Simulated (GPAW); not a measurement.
# FeS2 (Marcasite): dielectric function, part 2 of 2

Aim: the dielectric function of FeS2 (Marcasite), with and without local fields.

GPAW 26.7.0; LDA and many-body steps on it, plane waves.

So far. Step 4 (ALDA response): The static value is 20.80. Step 5 (RPA response, local-field cutoff (6×6×8 mesh, 107 …): The static value is 21.20.

The database entry behind the starting cell differs from later determinations by our own check (an axis about 0.6 % short against later determinations), so it need not match the best structure at ambient conditions.

## (7) RPA response, scissors (6×6×8 mesh, 107 bands, screening to 50 eV, broadening 0.2 eV)

Level of this step: linear response, RPA, on LDA, plane waves, PAW (GPAW).

Input file run.py:

```python
import json
import numpy as np
from gpaw.mpi import world
from gpaw.response.df import DielectricFunction

df = DielectricFunction('full.gpw',
    ecut=50,
    nbands=107,
    eta=0.2,
    frequencies={'type': 'nonlinear', 'domega0': 0.05, 'omega2': 10.0},
    intraband=False,
    eshift=1.0,
    txt='df.txt')
res = {'optical': {}, 'eels': []}
for d in 'xyz':
    y0, y = df.get_dielectric_function(direction=d, xc='RPA', filename=None)
    res['optical'][d] = [y0.real, y0.imag, y.real, y.imag]
res['w'] = df.get_frequencies()
for q_c in []:
    res['eels'].append(df.get_eels_spectrum(q_c=q_c, xc='RPA', filename=None))

if world.rank == 0:
    with open('result.json', 'w') as f:
        json.dump(res, f, default=lambda x: x.tolist())
```

Launch:

```
$ mpirun -n 4 gpaw python run.py
```

Numbers of over 12 decimals in the logs are rounded to 6 here.

Log:

```text
Using integrator: PointIntegrator
NonLinearFrequencyDescriptor(from 0.000 to 66.331 eV, 355 points)
Nonperiodic BCs:  [False False False]
Using integrator: PointIntegrator
NonLinearFrequencyDescriptor(from 0.000 to 66.331 eV, 355 points)
Nonperiodic BCs:  [False False False]

Calculating chi0 body with:
    Ground state adapter containing:
    Number of spins: 1
    Number of kpoints: 288
    Number of irreducible kpoints: 100
    Number of completely occupied states: 20
    Number of partially occupied states: 20
    Occupied states memory: 5.2734375 M / cpu

[...]
Number of spins: 1
    Number of kpoints: 288
    Number of irreducible kpoints: 100
    Number of completely occupied states: 20
    Number of partially occupied states: 20
    Occupied states memory: 5.2734375 M / cpu

    Linear response parametrization:
    Number of frequency points: 355
    Planewave cutoff: 50.0
    Number of bands: 107
    Number of planewaves: 65
    Broadening (eta): 0.2
Integrating chi0 head and wings.

Symmetries of q_c:
    Direct symmetries (Uq -> q): 4
    Indirect symmetries (TUq -> q): 0
In total 4 allowed symmetries.

  [... matrices ...]
100 groups of equivalent kpoints. 65.277778% reduction.

Integral kind: spectral function wings
```

Run time: 28 s. Hardware: 4 MPI ranks of Arm Neoverse V1, shared host; peak memory 1.4 GiB; 1.9 min of CPU time.

Numbers from this step:

```
ε at zero frequency           : 15.65
the same without local fields : 16.39
```

The static value is 15.65.

The ε₂ has structure finer than the step of the table below, so its rows give means over 5 eV, whole bins alone (the curve runs from 0 to 39.8 eV). Peaks (eV: height): xx, no local fields 3.6: 22.0, 11.2: 20.5; xx, local fields 3.6: 22.2, 12.6: 10.1; yy, no local fields 3.6: 23.2, 11.4: 24.4; yy, local fields 3.8: 23.7, 12.6: 10.7; zz, no local fields 3.4: 16.8, 10.8: 27.6.

RPA, broadening 0.2 eV. Table of ε₂ by photon energy; means over each step:

```csv
photon energy (eV),"xx, no local fields","xx, local fields","yy, no local fields","yy, local fields","zz, no local fields","zz, local fields"
5,13.3,13.0,13.0,13.1,10.7,10.7
10,10.1,5.56,9.85,5.78,10.4,6.22
15,3.67,6.18,3.83,5.53,4.33,5.65
20,0.675,1.16,0.704,1.36,0.789,1.58
25,0.285,0.455,0.275,0.523,0.266,0.606
30,0.119,0.146,0.106,0.152,0.115,0.169
35,0.0840,0.0801,0.0847,0.0783,0.0834,0.0968
```

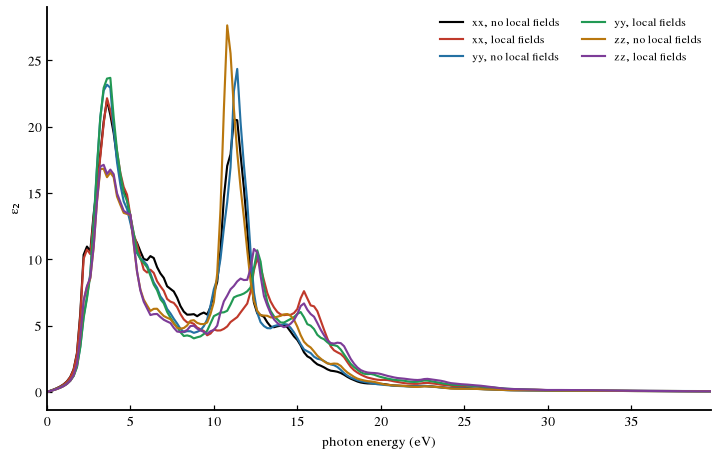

ε₂ against photon energy.

## (8) RPA response, q off the mesh (6×6×8 mesh, 107 bands, screening to 30 eV, broadening 0.2 eV)

run.py: that of step 7 with these lines changed.

```diff
@@ -6,3 +6,3 @@
 df = DielectricFunction('full.gpw',
-    ecut=50,
+    ecut=30,
     nbands=107,
@@ -11,3 +11,2 @@
     intraband=False,
-    eshift=1.0,
     txt='df.txt')
@@ -18,3 +17,3 @@
 res['w'] = df.get_frequencies()
-for q_c in []:
+for q_c in [[0.137, 0, 0]]:
     res['eels'].append(df.get_eels_spectrum(q_c=q_c, xc='RPA', filename=None))
```

Launch:

```
$ mpirun -n 4 gpaw python run.py
```

Log:

```text
Using integrator: PointIntegrator
NonLinearFrequencyDescriptor(from 0.000 to 66.331 eV, 355 points)
Nonperiodic BCs:  [False False False]
Using integrator: PointIntegrator
NonLinearFrequencyDescriptor(from 0.000 to 66.331 eV, 355 points)
Nonperiodic BCs:  [False False False]

Calculating chi0 body with:
    Ground state adapter containing:
    Number of spins: 1
    Number of kpoints: 288
    Number of irreducible kpoints: 100
    Number of completely occupied states: 20
    Number of partially occupied states: 20
    Occupied states memory: 5.2734375 M / cpu

[...]
Number of frequency points: 355
    Planewave cutoff: 30.0
    Number of bands: 107
    Number of planewaves: 32
    Broadening (eta): 0.2
    comm.size: 4
    kncomm.size: 4
    blockcomm.size: 1

    Memory estimate of potentially large arrays:
        chi0_wGG: 5.546875 M / cpu
Integrating chi0 body.

Symmetries of q_c:
    Direct symmetries (Uq -> q): 2
    Indirect symmetries (TUq -> q): 0
In total 2 allowed symmetries.

  [... matrices ...]
180 groups of equivalent kpoints. 37.5% reduction.

Integral kind: spectral function

--- the script ended with ---
ValueError: Requested k-point is not on the grid. Please check that your q-points of interest are commensurate with the k-point grid.
```

Run time: 38 s. Hardware: 4 MPI ranks; peak memory 1.3 GiB.

The run stopped with an error after 38 s.

The program's words: ValueError: Requested k-point is not on the grid. Please check that your q-points of interest are commensurate with the k-point grid.

The fault put into this input: q off the mesh.

## (9) The runs together

Times are wall times on 4 MPI ranks of Arm Neoverse V1, shared host, good to a factor of about two.

```csv
run,ε(0),without local fields,time
RPA response,20.39,21.26,94 s
ALDA response,20.80,21.26,52 s
"RPA response, local-field cutoff (6×6×8 mesh, 107 bands, screening to 15 eV, broadening 0.2 eV)",21.20,21.26,44 s
"RPA response, fewer bands (6×6×8 mesh, 22 bands, screening to 50 eV, broadening 0.2 eV)",10.11,10.22,6.3 s
"RPA response, scissors (6×6×8 mesh, 107 bands, screening to 50 eV, broadening 0.2 eV)",15.65,16.39,28 s
```

## (10) Results

```
RPA response                                                                                    : ε(0) 20.39
ALDA response                                                                                   : ε(0) 20.80
RPA response, local-field cutoff (6×6×8 mesh, 107 bands, screening to 15 eV, broadening 0.2 eV) : ε(0) 21.20
RPA response, fewer bands (6×6×8 mesh, 22 bands, screening to 50 eV, broadening 0.2 eV)         : ε(0) 10.11
RPA response, scissors (6×6×8 mesh, 107 bands, screening to 50 eV, broadening 0.2 eV)           : ε(0) 15.65
```

What this shows: In the optical limit the electronic ε(0) is 20.39, against 21.26 without local fields. ALDA response: ε(0) = 20.80. RPA response, local-field cutoff (6×6×8 mesh, 107 bands, screening to 15 eV, broadening 0.2 eV): ε(0) = 21.20. RPA response, fewer bands (6×6×8 mesh, 22 bands, screening to 50 eV, broadening 0.2 eV): ε(0) = 10.11. RPA response, scissors (6×6×8 mesh, 107 bands, screening to 50 eV, broadening 0.2 eV): ε(0) = 15.65. ε(0) converges slowly with a Γ-centred mesh, and this one is not shown settled. Unless a shift is named, the levels are those of the density functional, and only a kernel with a long-range part can bind an exciton.

[Paths, hosts, dates, memory and timing lines, banners, echoed tables and standing remarks are left out of the program output.]

[Logs are printed without paths, hosts, clocks, repeated set-up lines and the standing remarks that a program may print on its own settings, such as how far it seeks lower states.]

[Runs of the session that timed out or met a known fault of the program may be left out.]

[Hosts, paths, dates, database ids (printed as entryN), source tags and the programs' standing remarks are cut or masked in the printed files.]
